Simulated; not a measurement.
## F_i (6-fold void) in CsCaF3 (Pm-3m), charge +1

How does the lattice of CsCaF3 (Pm-3m) respond to F_i (6-fold void) at charge +1, and which states lie at the filling edge? The model is a cell of 60 host atoms with 1 F put in.

Main program and level: unnamed code; plane-wave PAW DFT, PBEsol; relaxation and single points of a defect supercell at fixed charge in a uniform background.

### 1. The starting structure

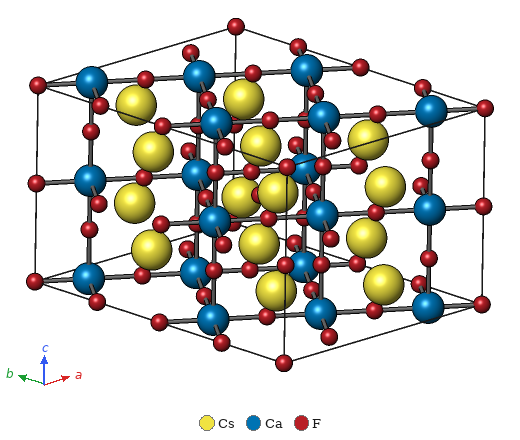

The starting structure, seen from a free direction (caesium yellow, calcium blue, fluorine red). Some periodic images of atoms are drawn too.

The cell holds 61 atoms: 12 Cs, 12 Ca and 37 F. Cell: a = 10.048 Å, b = 12.710 Å, c = 8.987 Å, α = 90.0°, β = 90.0°, γ = 108.4°. It derives from CsCaF3 (space group Pm-3m). Nearest the centre at fractional (0.667, 0.667, 0.250): F61 at 0.00 Å, F39 at 2.25 Å, F42 at 2.25 Å, Cs33 at 2.25 Å, Cs48 at 2.25 Å, F41 at 2.25 Å, F38 at 2.25 Å, Ca36 at 3.18 Å. The cell carries charge +1.

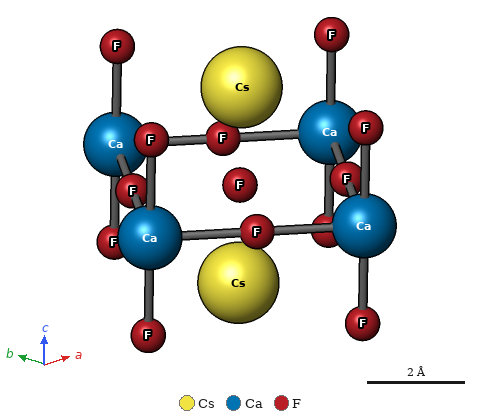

The atoms within 5 Å of the centre.

Structure file:

```xyz
61
Lattice="8.9875 4.4937 0.0000 -8.9875 8.9875 0.0000 0.0000 0.0000 8.9875" Properties=species:S:1:pos:R:3 pbc="T T T"
Cs    0.0000    0.0000    0.0000
Cs    0.0000    4.4937    0.0000
Cs    4.4937    4.4937    0.0000
Ca   -2.2469    2.2469    2.2469
Ca    2.2469    2.2469    2.2469
Ca    2.2469    6.7406    2.2469
F     0.0000    2.2469    2.2469
F     4.4937    2.2469    2.2469
F     4.4937    6.7406    2.2469
F    -2.2469    4.4937    2.2469
F     2.2469    4.4937    2.2469
F     6.7406    4.4937    2.2469
F    -2.2469    2.2469    0.0000
F     2.2469    2.2469    0.0000
F     2.2469    6.7406    0.0000
Cs    0.0000    0.0000    4.4937
Cs    0.0000    4.4937    4.4937
Cs    4.4937    4.4937    4.4937
Ca   -2.2469    2.2469    6.7406
Ca    2.2469    2.2469    6.7406
Ca    2.2469    6.7406    6.7406
F     0.0000    2.2469    6.7406
F     4.4937    2.2469    6.7406
F     4.4937    6.7406    6.7406
F    -2.2469    4.4937    6.7406
F     2.2469    4.4937    6.7406
F     6.7406    4.4937    6.7406
F    -2.2469    2.2469    4.4937
F     2.2469    2.2469    4.4937
F     2.2469    6.7406    4.4937
Cs   -4.4937    4.4937    0.0000
Cs   -4.4937    8.9875    0.0000
Cs    0.0000    8.9875    0.0000
Ca   -6.7406    6.7406    2.2469
Ca   -2.2469    6.7406    2.2469
Ca   -2.2469   11.2343    2.2469
F    -4.4937    6.7406    2.2469
F     0.0000    6.7406    2.2469
F     0.0000   11.2343    2.2469
F    -6.7406    8.9875    2.2469
F    -2.2469    8.9875    2.2469
F     2.2469    8.9875    2.2469
F    -6.7406    6.7406    0.0000
F    -2.2469    6.7406    0.0000
F    -2.2469   11.2343    0.0000
Cs   -4.4937    4.4937    4.4937
Cs   -4.4937    8.9875    4.4937
Cs    0.0000    8.9875    4.4937
Ca   -6.7406    6.7406    6.7406
Ca   -2.2469    6.7406    6.7406
Ca   -2.2469   11.2343    6.7406
F    -4.4937    6.7406    6.7406
F     0.0000    6.7406    6.7406
F     0.0000   11.2343    6.7406
F    -6.7406    8.9875    6.7406
F    -2.2469    8.9875    6.7406
F     2.2469    8.9875    6.7406
F    -6.7406    6.7406    4.4937
F    -2.2469    6.7406    4.4937
F    -2.2469   11.2343    4.4937
F     0.0000    8.9875    2.2469
```

Known beforehand: the electronic dielectric constant, 2.41, and the static one, 9.75, from a response run on this crystal (DFPT, PBEsol) at that run's own cell.

The cell's shortest repeat is 9.0 Å.

### 2. Relaxation, PBEsol

Random displacements of about 0.05 Å break the site symmetry at the start, so that the relaxation can reach a distorted minimum if there is one. Forces are taken at one point at (¼, ¼, ¼). The cell holds 1 electron fewer than the neutral one, with a uniform background that keeps it neutral on the whole.

qp1.relax/input.yaml reads:

```yaml
crystal:
  lattice:
    - [8.98746522, 4.49373261, 0.0]
    - [-4.49373261, 4.49373261, 0.0]
    - [0.0, 0.0, 4.49373261]
  atoms:
    - { symbol: Cs, position: [0.0, 0.0, 0.0] }
    - { symbol: Cs, position: [0.33333333, 0.66666667, 0.0] }
    - { symbol: Cs, position: [0.66666667, 0.33333333, 0.0] }
    - { symbol: Ca, position: [0.0, 0.5, 0.5] }
    - { symbol: Ca, position: [0.33333333, 0.16666667, 0.5] }
    - { symbol: Ca, position: [0.66666667, 0.83333333, 0.5] }
    - { symbol: F, position: [0.16666667, 0.33333333, 0.5] }
    - { symbol: F, position: [0.5, 0.0, 0.5] }
    - { symbol: F, position: [0.83333333, 0.66666667, 0.5] }
    - { symbol: F, position: [0.16666667, 0.83333333, 0.5] }
    - { symbol: F, position: [0.5, 0.5, 0.5] }
    - { symbol: F, position: [0.83333333, 0.16666667, 0.5] }
    - { symbol: F, position: [0.0, 0.5, 0.0] }
    - { symbol: F, position: [0.33333333, 0.16666667, 0.0] }
    - { symbol: F, position: [0.66666667, 0.83333333, 0.0] }
  supercell: [1, 2, 2]
  defects:
    - { interstitial: { symbol: F, position: [0.666667, 0.666667, 0.25] } }
total_charge: 1
basis:
  ecutwfc: 420
  xc_grid: 2
hamiltonian:
  xc: pbesol
kpoints:
  mp_grid: { grid: [1, 1, 1], shift: [0.25, 0.25, 0.25] }
scf:
  occupations: { method: fixed }
  max_iter: 60
output:
  forces: true
  charged_corrections: { epsilon: 2.41, static_epsilon: 9.75 }
relax:
  f_tol: 0.02
  max_steps: 80
  random_displacement: { amplitude: 0.05, seed: 2317 }
checkpoint:
  write: "../qp1.relax.run"
  compress: false
  write_wavefunctions: true
  write_every: 100000
```

On the command line:

```sh
dft run input.yaml --threads 4 --pin off --max-ram 7536MiB --backend cpu --events-out ev --progress --plain --runs-dir out
```

Numbers of over 12 decimals in the logs are rounded to 6 here.

The log of the run:

```text
[... repeated set-up lines and file paths are left out, and long positions are rounded to six places ...]
Engine: dft, aarch64-unknown-linux-gnu
Pseudopotentials: kind: paw
Pseudopotential: Cs, paw, valence charge 9, recommended cutoff 420 eV (normal), Cs.paw
Pseudopotential: Ca, paw, valence charge 10, recommended cutoff 420 eV (normal), Ca.paw
Pseudopotential: F, paw, valence charge 7, recommended cutoff 420 eV (normal), F.paw
Functional definition: PBEsol
  exchange = pbesol_x
  correlation = pbesol_c
Crystal: 61 atoms, lattice volume = 1088.937 Å³
Basis set: ecut = 420 eV, 21293 PW (Γ), exchange–correlation on 144×180×128 points (8 copies of the dense FFT grid, shifted against one another)
Bands: 304, of which v1, the nominal top of the filled ones, is band 243 counted from 1 (242 counted from 0)
Symmetry: 1 space group operations
k-points: 1
Non-local potential: Cs, projectors of the file, l = 0: 3, l = 1: 2, l = 2: 2, l = 3: 2
Non-local potential: Ca, projectors of the file, l = 0: 3, l = 1: 2, l = 2: 2
Non-local potential: F, projectors of the file, l = 0: 2, l = 1: 2, l = 2: 1
PAW form: soft (Blöchl's): semilocal exchange-correlation on the pseudo side does not see the compensation charge
PAW frozen core: Cs, regenerated for the run's functional, and the local potential with it (the file was generated under x = pbe(κ = 0.804, μ = 0.219515), c = pbe(β = 0.066725))
PAW frozen core: Ca, regenerated for the run's functional, and the local potential with it (the file was generated under x = pbe(κ = 0.804, μ = 0.219515), c = pbe(β = 0.066725))
PAW frozen core: F, regenerated for the run's functional, and the local potential with it (the file was generated under x = pbe(κ = 0.804, μ = 0.219515), c = pbe(β = 0.066725))
PAW one-centre angular grid: Cs, 194 points (default); XC on 64 Gauss nodes
PAW one-centre angular grid: Ca, 110 points (default); XC on 64 Gauss nodes
PAW one-centre angular grid: F, 110 points (default); XC on 64 Gauss nodes
Initial density: superposition of atomic densities (neutral atoms scaled as one to the charged cell's electrons: chi_scale 0, normalization atom), corrected by the library's trained network
Initial wavefunctions: pseudopotential atomic-orbital guess
Functional: x = pbesol(κ = 0.804, μ = 0.123457), c = pbesol(β = 0.046)
SCF iter   1: F=—  HF=-118279.701908 eV  |F-HF|=—  |Δ(HF+E_count)|=         —  Δρ=3.94e-2  dr2=1.85e1  ethr=1.77e-3  ⟨swp⟩=7.0  Hψ=902  notcnv=0  defer=59
preconditioner: auto → Resta (q_TF=auto, 2.385 Å⁻¹)  ε∞=3.0  [insulator: Δε(μ)=0.050 eV  Ē_g=16.963 eV  n_scr=252 (ndim 8)  ℏωp=24.2 eV  f_vac=0.027  ε∞_Penn≈3.0]
SCF iter   2: F=—  HF=-118279.396756 eV  |F-HF|=—  |Δ(HF+E_count)|=   3.05e-1  Δρ=4.49e-2  dr2=1.62e1  ethr=1.77e-3  ⟨swp⟩=4.0  Hψ=706  notcnv=0  defer=59
SCF iter   3: F=—  HF=-118277.489030 eV  |F-HF|=—  |Δ(HF+E_count)|=    1.91e0  Δρ=3.71e-2  dr2=1.21e1  ethr=1.77e-3  ⟨swp⟩=3.0  Hψ=558  notcnv=0  defer=59
SCF iter   4: F=—  HF=-118276.894428 eV  |F-HF|=—  |Δ(HF+E_count)|=   5.95e-1  Δρ=2.04e-2  dr2=5.63e0  ethr=1.77e-3  ⟨swp⟩=2.0  Hψ=555  notcnv=0  defer=59
SCF iter   5: F=—  HF=-118276.677349 eV  |F-HF|=—  |Δ(HF+E_count)|=   2.17e-1  Δρ=3.04e-2  dr2=7.70e0  ethr=1.16e-3  ⟨swp⟩=2.0  Hψ=358  notcnv=0  defer=58
SCF iter   6: F=—  HF=-118276.663429 eV  |F-HF|=—  |Δ(HF+E_count)|=   1.39e-2  Δρ=1.79e-2  dr2=2.88e0  ethr=1.16e-3  ⟨swp⟩=2.0  Hψ=432  notcnv=0  defer=59
SCF iter   7: F=—  HF=-118276.599137 eV  |F-HF|=—  |Δ(HF+E_count)|=   6.43e-2  Δρ=2.61e-2  dr2=1.14e1  ethr=5.92e-4  ⟨swp⟩=1.0  Hψ=250  notcnv=0  defer=59  recentre
SCF iter   8: F=—  HF=-118276.517036 eV  |F-HF|=—  |Δ(HF+E_count)|=   8.21e-2  Δρ=1.55e-2  dr2=2.08e0  ethr=5.92e-4  ⟨swp⟩=2.0  Hψ=325  notcnv=0  defer=58
SCF iter   9: F=—  HF=-118276.481218 eV  |F-HF|=—  |Δ(HF+E_count)|=   3.58e-2  Δρ=1.98e-2  dr2=2.24e0  ethr=4.28e-4  ⟨swp⟩=2.0  Hψ=251  notcnv=0  defer=58
SCF iter  10: F=—  HF=-118276.385541 eV  |F-HF|=—  |Δ(HF+E_count)|=   9.57e-2  Δρ=1.67e-2  dr2=1.66e0  ethr=4.28e-4  ⟨swp⟩=2.0  Hψ=251  notcnv=0  defer=58
[...]
SCF iter  51: F=—  HF=-118276.316858 eV  |F-HF|=—  |Δ(HF+E_count)|=   1.37e-3  Δρ=9.70e-3  dr2=7.56e-1  ethr=1.88e-5  ⟨swp⟩=1.0  Hψ=250  notcnv=0  defer=57
SCF iter  52: F=—  HF=-118276.316867 eV  |F-HF|=—  |Δ(HF+E_count)|=   8.76e-6  Δρ=1.58e-2  dr2=2.16e0  ethr=1.88e-5  ⟨swp⟩=1.0  Hψ=250  notcnv=0  defer=57  recentre
SCF iter  53: F=—  HF=-118276.318381 eV  |F-HF|=—  |Δ(HF+E_count)|=   1.51e-3  Δρ=2.08e-2  dr2=3.57e0  ethr=1.88e-5  ⟨swp⟩=1.0  Hψ=250  notcnv=0  defer=57
SCF iter  54: F=—  HF=-118276.316536 eV  |F-HF|=—  |Δ(HF+E_count)|=   1.84e-3  Δρ=1.44e-2  dr2=1.63e0  ethr=1.88e-5  ⟨swp⟩=1.0  Hψ=250  notcnv=0  defer=57
SCF iter  55: F=—  HF=-118276.316321 eV  |F-HF|=—  |Δ(HF+E_count)|=   2.15e-4  Δρ=6.93e-3  dr2=2.52e-1  ethr=1.88e-5  ⟨swp⟩=1.0  Hψ=250  notcnv=0  defer=57
SCF iter  56: F=—  HF=-118276.317284 eV  |F-HF|=—  |Δ(HF+E_count)|=   9.64e-4  Δρ=1.69e-2  dr2=2.00e0  ethr=1.88e-5  ⟨swp⟩=1.0  Hψ=250  notcnv=0  defer=57  recentre
SCF iter  57: F=—  HF=-118276.316382 eV  |F-HF|=—  |Δ(HF+E_count)|=   9.02e-4  Δρ=9.98e-3  dr2=3.89e-1  ethr=1.88e-5  ⟨swp⟩=1.0  Hψ=250  notcnv=0  defer=57
SCF iter  58: F=—  HF=-118276.318430 eV  |F-HF|=—  |Δ(HF+E_count)|=   2.05e-3  Δρ=9.81e-3  dr2=4.89e-1  ethr=1.88e-5  ⟨swp⟩=1.0  Hψ=558  notcnv=0
SCF iter  59: F=—  HF=-118276.318586 eV  |F-HF|=—  |Δ(HF+E_count)|=   1.56e-4  Δρ=1.03e-2  dr2=2.47e-1  ethr=1.88e-5  ⟨swp⟩=1.0  Hψ=558  notcnv=0
SCF iter  60: F=—  HF=-118276.316967 eV  |F-HF|=—  |Δ(HF+E_count)|=   1.62e-3  Δρ=8.98e-3  dr2=5.36e-1  ethr=1.88e-5  ⟨swp⟩=1.0  Hψ=558  notcnv=0
Error: did not converge after 60 iterations: dr2 = 5.36e-1 (threshold 1.00e-5), under the density mixer `msr1`, which `scf.mixing.algorithm: auto` chose by the deck's other keys (type `scf.mixing.algorithm: msr1` to keep it); [...]
```

The job ended after 47 s (4 threads of Arm Neoverse V2, shared host; peak memory 1.8 GiB).

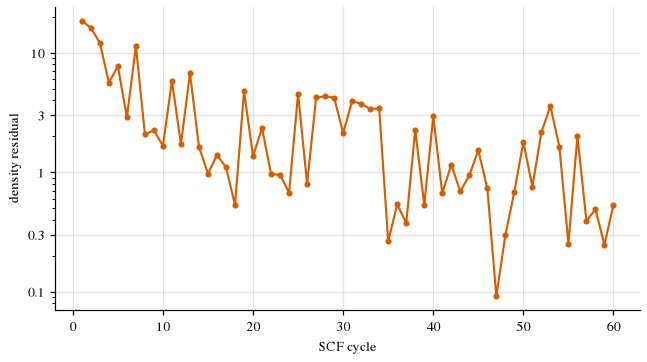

Residual by cycle in this run.

The run stopped without converging, so none of its numbers is a property of the system.

After 60 cycles the residual stands at 0.54, against 3.9 at cycle 31 and a least value of 0.091. The cap of 60 cycles in the input ended the loop.

The program's message: “Error: did not converge after 60 iterations: dr2 = 5.36e-1 (threshold 1.00e-5), under the density mixer `msr1`, which `scf.mixing.algorithm: auto` chose by the deck's other keys (type `scf.mixing.algo …”

(Part 1 of 3 ends here.)

[Logs are printed without paths, hosts, clocks, repeated set-up lines and the standing remarks that a program may print on its own settings, such as how far it seeks lower states.]

[Hosts, paths, dates, database ids (printed as entryN), source tags and the programs' standing remarks are cut or masked in the printed files.]

[A defect's name tells the site on which it was built; relaxed atoms can leave that site.]

[For some hosts the program warned that the k-mesh of the response run may be too coarse for force constants and the static dielectric constant; such warnings are not shown here.]
